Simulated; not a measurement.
## ZnIn2O4: single-point calculation

The run: single-point calculation of ZnIn2O4 (14 atoms in the cell). Method and program: DFT, PBE, plane waves, PAW, no spin polarisation.

The structure derives from a Materials Project entry.

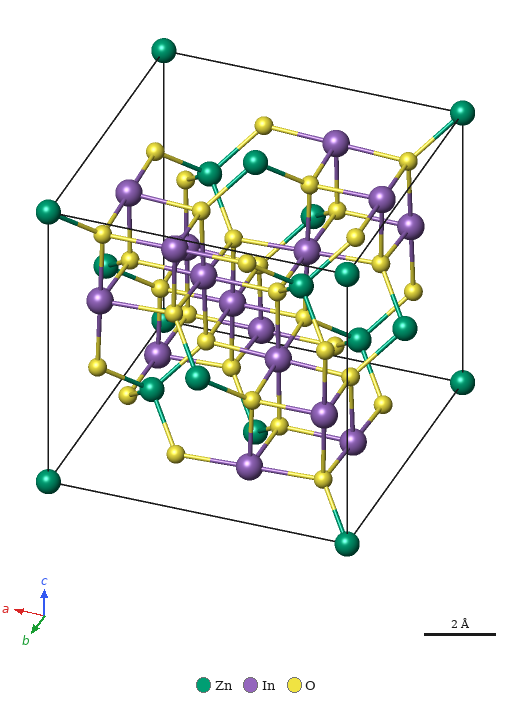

The structure (ball-and-stick view of the cell 4 times as large as that of the calculation, set on its symmetry axes, seen at an oblique angle).

**Input**
```yaml
crystal:
  lattice:
    - [0.0, 4.5221819349, 4.5221819349]
    - [4.5221819349, 0.0, 4.5221819349]
    - [4.5221819349, 4.5221819349, 0.0]
  atoms:
    - { symbol: Zn, position: [0.25, 0.25, 0.25] }
    - { symbol: Zn, position: [0.0, 0.0, 0.0] }
    - { symbol: In, position: [0.625, 0.625, 0.125] }
    - { symbol: In, position: [0.625, 0.125, 0.625] }
    - { symbol: In, position: [0.125, 0.625, 0.625] }
    - { symbol: In, position: [0.625, 0.625, 0.625] }
    - { symbol: O, position: [0.3811189788, 0.3811189788, 0.3811189788] }
    - { symbol: O, position: [0.8566430636, 0.3811189788, 0.3811189788] }
    - { symbol: O, position: [0.3811189788, 0.8566430636, 0.3811189788] }
    - { symbol: O, position: [0.3811189788, 0.3811189788, 0.8566430636] }
    - { symbol: O, position: [0.8688810212, 0.8688810212, 0.3933569364] }
    - { symbol: O, position: [0.8688810212, 0.3933569364, 0.8688810212] }
    - { symbol: O, position: [0.8688810212, 0.8688810212, 0.8688810212] }
    - { symbol: O, position: [0.3933569364, 0.8688810212, 0.8688810212] }
basis:
  ecutwfc: 420
kpoints:
  mp_grid: { grid: [3, 3, 3] }
hamiltonian:
  xc: pbe
scf:
  occupations: { method: gaussian, width: 0.02 }
  algorithm: density_mixing
output:
  forces: true
  eigenvalues: true
  stress: true
```

Run as:
```bash
dft run input.yaml --threads 4 --pin off --max-ram 10240MiB --backend cpu --events-out ev --progress --plain --runs-dir out
```

**The program's output**
```
Engine: dft, x86_64-unknown-linux-gnu
Pseudopotentials: kind: paw
Pseudopotential: Zn, paw, valence charge 12, recommended cutoff 420 eV (normal), Zn.paw
Pseudopotential: In, paw, valence charge 13, recommended cutoff 420 eV (normal), In.paw
Pseudopotential: O, paw, valence charge 6, recommended cutoff 420 eV (normal), O.paw
Functional definition: PBE
  parameter kappa = 0.804
  parameter beta = 0.06672455060314922
  exchange = pbe_x(kappa = kappa, mu = beta*pi^2/3)
  correlation = pbe_c(beta = beta)
Crystal: 14 atoms, lattice volume = 184.958 Å³
Basis set: ecut = 420 eV, 3695 PW (Γ), exchange–correlation on 90×90×90 points (8 copies of the dense FFT grid, shifted against one another)
Bands: 76, of which v1, the nominal top of the filled ones, is band 62 counted from 1 (61 counted from 0)
Symmetry: 48 space group operations
Space group: Fd-3m (ITA 227), of the structure as read, at distance tolerance 5.7e-5 Å
k-points: 4 of 27
Non-local potential: Zn, projectors of the file, l = 0: 2, l = 1: 2, l = 2: 3, l = 3: 1
Non-local potential: In, projectors of the file, l = 0: 2, l = 1: 2, l = 2: 2, l = 3: 2
Non-local potential: O, projectors of the file, l = 0: 2, l = 1: 2, l = 2: 1
PAW form: soft (Blöchl's): semilocal exchange-correlation on the pseudo side does not see the compensation charge
PAW one-centre angular grid: Zn, 590 points (default); XC on 64 Gauss nodes
PAW one-centre angular grid: In, 590 points (default); XC on 64 Gauss nodes
PAW one-centre angular grid: O, 110 points (default); XC on 64 Gauss nodes
Initial density: superposition of atomic densities (neutral atoms: chi_scale 0, normalization atom), corrected by the library's trained network
Initial wavefunctions: pseudopotential atomic-orbital guess
Functional: x = pbe(κ = 0.804, μ = 0.2195149727645171), c = pbe(β = 0.06672455060314922)
SCF iter   1: F=—  HF=-33569.997920 eV  |F-HF|=—  |Δ(HF+E_count)|=         —  Δρ=1.26e-3  dr2=2.06e-3  ethr=1.77e-3  ⟨swp⟩=6.0  Hψ=1242  notcnv=0  defer=1
preconditioner: auto → Resta (q_TF=auto, 2.552 Å⁻¹)  ε∞=5.1  [insulator: Δε(μ)=1.188 eV  Ē_g=15.012 eV  σ=0.020 eV  W_gap=1.00  n_scr=58 (ndim 8)  ℏωp=30.4 eV  f_vac=0.047  D(μ)=0.00/eV (n_scr^D=0)  ε∞_Penn≈5.1]
SCF iter   2: F=—  HF=-33569.999060 eV  |F-HF|=—  |Δ(HF+E_count)|=   1.14e-3  Δρ=5.09e-4  dr2=1.93e-4  ethr=1.66e-6  ⟨swp⟩=2.0  Hψ=621  notcnv=0  defer=21
SCF iter   3: F=—  HF=-33569.999475 eV  |F-HF|=—  |Δ(HF+E_count)|=   4.15e-4  Δρ=2.29e-4  dr2=5.86e-5  ethr=1.56e-7  ⟨swp⟩=2.2  Hψ=436  notcnv=0  defer=6
automatic band count: iteration 3 solves 72 bands in place of 76: the levels show a gap, and the empty bands left out lie too high to hold charge; the band table lists the bands solved (type scf.n_extra_bands for more)
SCF iter   4: F=—  HF=-33569.999726 eV  |F-HF|=—  |Δ(HF+E_count)|=   2.51e-4  Δρ=7.35e-5  dr2=7.08e-6  ethr=4.72e-8  ⟨swp⟩=2.0  Hψ=528  notcnv=0  defer=6
SCF iter   5: F=—  HF=-33569.999725 eV  |F-HF|=—  |Δ(HF+E_count)|=   7.23e-7  Δρ=3.30e-5  dr2=1.95e-6  ethr=5.71e-9  ⟨swp⟩=2.0  Hψ=416  notcnv=0  defer=6
SCF iter   6: F=-33569.999727 eV  HF=-33569.999727 eV  |F-HF|=9.26e-8  |Δ(HF+E_count)|=   1.94e-6  Δρ=7.55e-6  dr2=7.05e-8  ethr=8.06e-11  ⟨swp⟩=8.0  Hψ=1326  notcnv=0
SCF 1 converged in 6 iterations: F = -33569.999727 eV  dr2 = 7.05e-8
  greatest PAW one-centre occupation: 0.990 electrons in one spin orbital (limit 2), on the In atom at site 5 (counted from 0), in its partial waves of l = 2
SCF converged after 6 iterations
Free energy (F): -33569.999727 eV
Harris-Foulkes:  -33569.999727 eV  (|F-HF|=9.26e-8)
Internal energy: -33569.999727 eV  (E = F + TS)
E sigma→0 (E₀):  -33569.999727 eV
Fermi energy:    8.061454 eV
--- Per-component energies (eV) ---
  E_band       = -0.130549
  E_kinetic    = 2636.477680
  E_local      = -10322.056201  (includes V_loc(G=0)·N_el)
  E_nonlocal   = 3109.587350
  E_hartree    = 4081.720308
  E_xc         = -1715.225033
  E_vxc        = -1242.254667  (∫ρ·V_xc dr)
  E_paw        = -21573.396191  (= ΣΔE_a)
  E_vpaw       = -2345.355907  (= ΣTr[D̂ρ^β])
  E_aug_tail   = 0.018598  (compensation charges beyond the density's cutoff)
  E_ewald      = -9787.126238
  E_smearing   = -0.000000  (= −TS)
  E_closure    = -0.000000  (closes the sum)
  Σ components = -33569.999727   (vs F -33569.999727, Δ=0.00e0)
--- Forces (eV/Å), atoms counted from 1 ---
  atom   1  Zn     0.00000000    -0.00000000     0.00000000
  atom   2  Zn     0.00000000     0.00000000     0.00000000
  atom   3  In     0.00000000     0.00000000     0.00000000
  atom   4  In     0.00000000    -0.00000000     0.00000000
  atom   5  In     0.00000000     0.00000000    -0.00000000
  atom   6  In     0.00000000    -0.00000000     0.00000000
  atom   7  O      0.00024137     0.00024137     0.00024137
  atom   8  O      0.00024137    -0.00024137    -0.00024137
  atom   9  O     -0.00024137     0.00024137    -0.00024137
  atom  10  O     -0.00024137    -0.00024137     0.00024137
  atom  11  O      0.00024137     0.00024137    -0.00024137
  atom  12  O      0.00024137    -0.00024137     0.00024137
  atom  13  O     -0.00024137    -0.00024137    -0.00024137
  atom  14  O     -0.00024137     0.00024137     0.00024137
  max |Σ_I F_I| component: 1.53e-17 eV/Å
--- Stress (GPa, compression-positive) ---
       -0.063429       0.000000      -0.000000
        0.000000      -0.063429       0.000000
        0.000000       0.000000      -0.063429
  P = ⅓ Tr σ = -0.0634 GPa (-0.634 kbar)
--- Band table (eV) ---
  k-point 0: bands = ["-9.9090", "-9.3109", "-9.3109", "-9.3109", "-8.9678", "-8.8165", "-8.8165", "-8.8165", "-5.1238", "-4.9797", "-4.9797", "-4.7587", "-4.7587", "-4.7587", "-4.6736", "-4.6736", "-4.6736", "-4.5513", "-4.5513", "-4.5167", "-4.5167", "-4.5167", "-4.3188", "-4.3188", "-4.3188", "-3.7258", "-3.7258", "-3.7258", "2.2055", "2.5146", "2.7710", "2.7710", "2.7710", "2.8547", "2.8547", "3.0876", "3.0876", "3.0876", "3.2068", "3.2068", "3.2068", "3.4086", "3.4086", "4.4306", "4.4306", "5.4831", "5.4831", "5.4831", "5.8528", "5.8528", "5.8528", "7.0217", "7.0217", "7.0217", "7.1557", "7.1557", "7.1557", "7.3628", "7.3628", "7.3628", "7.4637", "7.4637", "8.6589", "12.0743", "12.8911", "12.8911", "12.8911", "13.9061", "13.9061", "13.9061", "15.2242", "16.7769"]
  k-point 1: bands = ["-9.7188", "-9.3286", "-9.2252", "-9.2252", "-9.1428", "-8.9267", "-8.9267", "-8.8603", "-5.0211", "-4.9052", "-4.9052", "-4.7382", "-4.6920", "-4.6920", "-4.6756", "-4.6195", "-4.6044", "-4.6044", "-4.5242", "-4.5242", "-4.4880", "-4.4880", "-4.3909", "-4.3909", "-4.3188", "-3.9467", "-3.9467", "-3.7622", "2.2746", "2.3606", "2.6568", "2.6568", "2.9324", "3.0190", "3.0190", "3.2417", "3.2417", "3.3538", "3.3538", "3.5152", "3.5152", "3.5791", "3.8271", "4.4297", "4.4297", "5.1383", "5.4301", "5.4301", "5.4970", "5.8871", "5.8871", "6.0075", "6.2798", "6.7129", "6.7129", "6.7958", "6.7958", "7.1182", "7.1182", "7.1722", "7.4601", "7.4601", "10.3933", "12.2722", "13.5077", "13.5077", "13.5607", "13.8474", "14.8136", "14.8136", "15.4500", "16.7085"]
  k-point 2: bands = ["-9.6555", "-9.3230", "-9.2059", "-9.2059", "-9.0894", "-9.0001", "-8.9511", "-8.9511", "-4.9852", "-4.8522", "-4.8485", "-4.7928", "-4.6763", "-4.6712", "-4.6712", "-4.6486", "-4.5710", "-4.5710", "-4.5638", "-4.5182", "-4.5182", "-4.4686", "-4.4258", "-4.3462", "-4.3462", "-4.0439", "-3.8729", "-3.8729", "2.2906", "2.2958", "2.6752", "2.6752", "2.9593", "3.1037", "3.1750", "3.1750", "3.2939", "3.3518", "3.4783", "3.6049", "3.6049", "3.6343", "3.8084", "4.6628", "4.7894", "4.9383", "5.3999", "5.3999", "5.4053", "5.5532", "6.0038", "6.0276", "6.0276", "6.4515", "6.4515", "6.4742", "6.8320", "6.8320", "7.1721", "7.1721", "7.3662", "7.4122", "10.8976", "12.7810", "13.3086", "13.7312", "13.7312", "13.9763", "14.8440", "14.8440", "16.0169", "16.4345"]
  k-point 3: bands = ["-9.5025", "-9.3175", "-9.2625", "-9.2182", "-9.1105", "-9.0556", "-8.9967", "-8.9498", "-4.9069", "-4.8324", "-4.8094", "-4.7731", "-4.7497", "-4.7110", "-4.6292", "-4.6041", "-4.5672", "-4.5556", "-4.5294", "-4.5290", "-4.5034", "-4.4915", "-4.4339", "-4.3802", "-4.2301", "-4.1182", "-4.0435", "-3.8904", "2.2665", "2.2957", "2.6567", "2.8836", "2.9482", "3.1044", "3.1472", "3.1897", "3.2109", "3.3136", "3.3900", "3.8295", "3.8313", "4.1332", "4.3722", "4.5188", "4.5404", "4.7709", "4.8488", "5.0891", "5.3878", "5.5323", "5.6839", "6.3081", "6.3845", "6.4256", "6.4573", "6.4920", "6.5955", "6.8084", "6.9016", "6.9062", "7.1813", "7.4593", "11.9012", "12.4287", "12.7521", "13.8299", "13.8958", "14.5362", "15.7627", "15.8539", "15.9069", "16.4943"]
```

**Key numbers**

- outcome: converged
- space group (tolerance 0.01 Å): Fd-3m (227)
- electrons treated: 124
- free energy: −33569.9997 eV
- Fermi energy: 8.061 eV
- gap on the k-point mesh: 1.20 eV
- pressure: −0.06 GPa
- largest force (length of the vector): under 0.001 eV/Å
- hardware: 4 threads of AMD EPYC (Zen 3), 189 GiB of memory available, shared host
- wall time: 6.9 s (CPU time 9.9 s)
- peak memory: 0.62 GiB

**Remarks**

Settings chosen away from the usual ones: scf.algorithm set to density_mixing; kpoints.mp_grid.grid set to [3, 3, 3] (from [6, 6, 6]). These settings are looser than, or depart from, a standard set-up, so the numbers are not reference values for this system.
